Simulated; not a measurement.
**C6H6 (benzene), step by step**

We compute a series of 10 runs (HF/STO-3G, UHF/STO-3G, HF/3-21G, UHF/3-21G, HF/6-31G*) of C6H6. 

The calculation is run with an electronic-structure code.

**Measured values to compare with.**

NIST CCCBDB quotes, for the gas: adiabatic ionisation energy 9.24 eV.

How close the calculation comes is told below.

## (1) The structure to begin with

The species is C6H6 (12 atoms), meant as a singlet with charge 0. As SMILES, `c1ccccc1`. The shape is that of a PBE0-D4/def2-TZVP optimisation. The run starts from this shape.

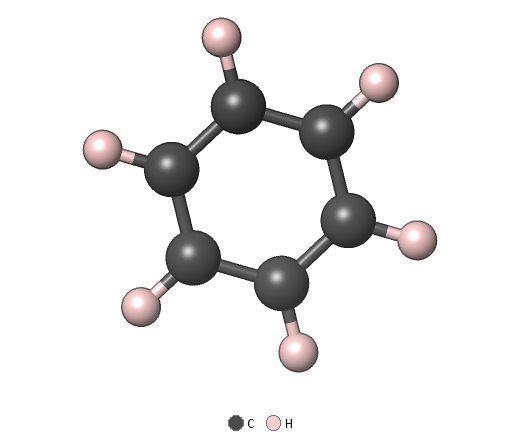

The structure, seen from a chosen angle (carbon dark grey, hydrogen pink).

## (2) A structure relaxation at HF/STO-3G (run 1)

File molecule.yaml:

```yaml
basis:
  gaussian:
    orbitals: STO-3G
crystal:
  periodic: [false, false, false]
  atoms:
    - symbol: C
      position_ang: [-0.870060, -0.988190, 0.437590]
    - symbol: C
      position_ang: [0.374170, -0.845270, 1.034690]
    - symbol: C
      position_ang: [1.244250, 0.142930, 0.597090]
    - symbol: C
      position_ang: [0.870080, 0.988190, -0.437610]
    - symbol: C
      position_ang: [-0.374150, 0.845260, -1.034720]
    - symbol: C
      position_ang: [-1.244230, -0.142930, -0.597110]
    - symbol: H
      position_ang: [-1.549930, -1.760350, 0.779580]
    - symbol: H
      position_ang: [0.666480, -1.505780, 1.843210]
    - symbol: H
      position_ang: [2.216480, 0.254660, 1.063680]
    - symbol: H
      position_ang: [1.549930, 1.760370, -0.779580]
    - symbol: H
      position_ang: [-0.666490, 1.505790, -1.843200]
    - symbol: H
      position_ang: [-2.216500, -0.254670, -1.063620]
hamiltonian:
  xc: hf
output:
  orbitals: {seedname: orbitals}
relax:
  f_tol: 0.002
```

Run with:

```bash
$ dft run molecule.yaml --threads 1 --pin off --max-ram 3480MiB --events-out events.jsonl --progress --plain --runs-dir runs
```

Log:

```text
Warning: RAYON_NUM_THREADS=1 ignored (pool sized by the plan → 1); use --threads N
The last accepted step is kept in runs//last_step.txt (removed where the run ends without a failure and the disk answers)
[... 31 lines left out ...]
Total energy: -6201.23969889 eV, -227.8913555830 hartree
[... 12 lines left out ...]
Dipole moment:    -0.000006     0.000009     0.000010 e Å
```

Wall time 3.6 s (1 thread of Arm Neoverse V1, shared host); peak memory 0.086 GiB.

Steps, from the record of the run:

| step | energy from the first frame kept (eV) | largest force (eV/Å) |
| --- | --- | --- |
| 1 | 0.0000 | 0.0732 |
| 2 | -0.0004 | 0.0022 |
| 3 | -0.0004 | 0.0005 |

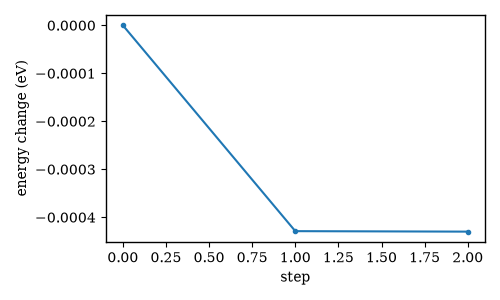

Energy along the run.

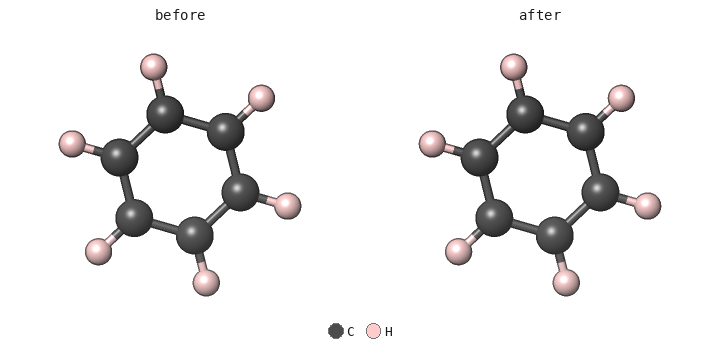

Before and after, at one scale.

After the run. Bond lengths: C1–C2 1.387 Å, C2–C3 1.387 Å, C3–C4 1.387 Å, C4–C5 1.387 Å, C1–C6 1.387 Å, C5–C6 1.387 Å, C1–H7 1.083 Å, C2–H8 1.083 Å, C3–H9 1.083 Å, C4–H10 1.083 Å, C5–H11 1.083 Å, C6–H12 1.083 Å. Some angles: C1–C2–C3 120.0°, C2–C1–C6 120.0°, C2–C3–C4 120.0°, C3–C4–C5 120.0°, C4–C5–C6 120.0°, C1–C6–C5 120.0°, C1–C2–H8 120.0°, C3–C2–H8 120.0°, C2–C1–H7 120.0°, C6–C1–H7 120.0°.

## (3) The harmonic vibrations at HF/STO-3G (run 2)

File in.yaml:

```yaml
crystal:
  periodic: [false, false, false]
  atoms:
    - symbol: C
      position_ang: [-0.869639, -0.987725, 0.437381]
    - symbol: C
      position_ang: [0.373990, -0.844865, 1.034179]
    - symbol: C
      position_ang: [1.243641, 0.142853, 0.596787]
    - symbol: C
      position_ang: [0.869655, 0.987712, -0.437396]
    - symbol: C
      position_ang: [-0.373964, 0.844832, -1.034216]
    - symbol: C
      position_ang: [-1.243619, -0.142875, -0.596815]
    - symbol: H
      position_ang: [-1.548562, -1.758758, 0.778882]
    - symbol: H
      position_ang: [0.665919, -1.504394, 1.841551]
    - symbol: H
      position_ang: [2.214465, 0.254432, 1.062729]
    - symbol: H
      position_ang: [1.548557, 1.758777, -0.778866]
    - symbol: H
      position_ang: [-0.665932, 1.504425, -1.841522]
    - symbol: H
      position_ang: [-2.214480, -0.254404, -1.062693]
basis:
  gaussian: {orbitals: STO-3G}
hamiltonian: {xc: hf}
phonons: {temperatures: {t_min: 298.15, t_max: 298.15, t_step: 1}}
```

Run with:

```bash
$ dft run in.yaml --threads 1 --pin off --max-ram 3480MiB --events-out events.jsonl --progress --plain --runs-dir runs
```

Log:

```text
Warning: RAYON_NUM_THREADS=1 ignored (pool sized by the plan → 1); use --threads N
[... 389 lines left out ...]
Total energy: -6201.23976861 eV, -227.8913581450 hartree
[... 12 lines left out ...]
Dipole moment:    -0.000006     0.000009     0.000010 e Å
Vibrations: 477.87 477.87 699.88 699.88 810.96 840.80 1037.62 1037.63 1153.85 1156.24 1171.95 1190.44 1190.46 1214.55 1225.57 1225.57 1371.17 1371.17 1376.84 1595.03 1772.06 1772.06 1931.67 1931.68 3703.99 3722.40 3722.41 3736.08 3736.09 3746.93 cm⁻¹, zero-point energy 3.167841 eV
```

It took 61 s on 1 thread of Arm Neoverse V1, shared host; peak memory 0.086 GiB.

Runs 3 to 9 aren't shown in full; the table further down has their settings and results.

## (4) The harmonic vibrations at HF/6-31G(d) (Cartesian functions) (run 10)

File molecule.yaml:

```yaml
crystal:
  periodic: [false, false, false]
  atoms:
    - symbol: C
      position_ang: [-0.869288, -0.987261, 0.437234]
    - symbol: C
      position_ang: [0.373792, -0.844442, 1.033790]
    - symbol: C
      position_ang: [1.243075, 0.142833, 0.596570]
    - symbol: C
      position_ang: [0.869275, 0.987292, -0.437203]
    - symbol: C
      position_ang: [-0.373835, 0.844520, -1.033710]
    - symbol: C
      position_ang: [-1.243103, -0.142777, -0.596514]
    - symbol: H
      position_ang: [-1.543753, -1.753406, 0.776411]
    - symbol: H
      position_ang: [0.663887, -1.499770, 1.835858]
    - symbol: H
      position_ang: [2.207680, 0.253575, 1.059383]
    - symbol: H
      position_ang: [1.543788, 1.753359, -0.776462]
    - symbol: H
      position_ang: [-0.663848, 1.499718, -1.835914]
    - symbol: H
      position_ang: [-2.207639, -0.253630, -1.059443]
basis:
  gaussian: {orbitals: "6-31G*"}
total_charge: 0
phonons: {temperatures: {t_min: 298.15, t_max: 298.15, t_step: 1}}
hamiltonian: {xc: hf}
```

Run with:

```bash
$ dft run molecule.yaml --threads 1 --pin off --max-ram 3480MiB --events-out events.jsonl --progress --plain --runs-dir runs
```

Log:

```text
Warning: RAYON_NUM_THREADS=1 ignored (pool sized by the plan → 1); use --threads N
[... 386 lines left out ...]
Total energy: -6277.75212759 eV, -230.7031354758 hartree
[... 12 lines left out ...]
Dipole moment:     0.000026    -0.000042    -0.000044 e Å
Vibrations: 453.30 453.30 665.22 665.22 764.63 776.79 961.45 961.46 1083.44 1096.06 1100.19 1100.21 1136.37 1141.79 1141.79 1196.75 1294.04 1294.04 1351.19 1507.75 1651.60 1651.60 1796.59 1796.59 3348.24 3359.19 3359.20 3377.61 3377.63 3389.48 cm⁻¹, zero-point energy 2.929293 eV
```

Wall time 2.8 min (1 thread of Arm Neoverse V1, shared host); peak memory 0.21 GiB.

## (5) Overview of the runs

| run | level | task | walk f tol | partner | energy (Eh) | dipole moment (D) | wall time |
| --- | --- | --- | --- | --- | --- | --- | --- |
| 1 | HF/STO-3G | optimise | 0.002 | base | -227.891356 | 0.00 | 3.6 s |
| 2 | HF/STO-3G | frequencies | – | base | -227.891358 | 0.00 | 61 s |
| 3 | UHF/STO-3G | energy | – | cation | -227.651460 | – | 1.4 s |
| 4 | UHF/STO-3G | optimise | – | cation | -227.665151 | – | 8.4 s |
| 5 | HF/3-21G | optimise | 0.002 | base | -229.419424 | 0.00 | 4.5 s |
| 6 | HF/3-21G | frequencies | – | base | -229.419424 | 0.00 | 68 s |
| 7 | UHF/3-21G | energy | – | cation | -229.120351 | – | 4.2 s |
| 8 | UHF/3-21G | optimise | – | cation | -229.127404 | – | 16 s |
| 9 | HF/6-31G* (Cartesian functions) | optimise | 0.002 | base | -230.703135 | 0.00 | 14 s |
| 10 | HF/6-31G* (Cartesian functions) | frequencies | – | base | -230.703135 | 0.00 | 2.8 min |

## (6) Summary of results

| quantity | value |
| --- | --- |
| run 10, HF/6-31G*: total energy | -230.70314 Eh |
| run 10, HF/6-31G*: dipole moment | 0.00 D |
| run 10, HF/6-31G*: largest force on an atom | 0.001 eV/Å |
| run 10, HF/6-31G*: lowest harmonic wavenumber | 453 cm⁻¹ |
| run 10, HF/6-31G*: highest harmonic wavenumber | 3389 cm⁻¹ |
| run 10, HF/6-31G*: zero-point energy | 282.6 kJ/mol |
| vertical ionisation energy (to the doublet cation), HF/STO-3G | 6.528 eV |
| vertical ionisation energy (to the doublet cation), HF/3-21G | 8.138 eV |
| adiabatic ionisation energy (to the doublet cation, no zero-point term), HF/STO-3G | 6.155 eV |
| adiabatic ionisation energy (to the doublet cation, no zero-point term), HF/3-21G | 7.946 eV |

**Reading.** At HF/STO-3G: removing an electron at fixed nuclei costs 6.53 eV (151 kcal/mol). Its partner is spin-contaminated (⟨S²⟩ = 0.92 against 0.75), so the difference is in doubt. In a minimal basis such a difference can be off by several eV, whatever the method. At HF/3-21G: the vertical ionisation energy comes to 8.14 eV (785 kJ/mol). At HF/STO-3G: the adiabatic ionisation energy (to the doublet cation, no zero-point term) is 6.16 eV (142 kcal/mol). The measured adiabatic value is 9.24 eV (NIST CCCBDB), which includes the change in zero-point energy. In runs 1, 2, 3, 4 the basis is minimal, so the values are rough. Spin contamination of the reference: run 4 ⟨S²⟩ = 0.94, run 3 ⟨S²⟩ = 0.92, run 8 ⟨S²⟩ = 0.86, run 7 ⟨S²⟩ = 0.86. All runs together took 5.9 min, the longest 2.8 min.
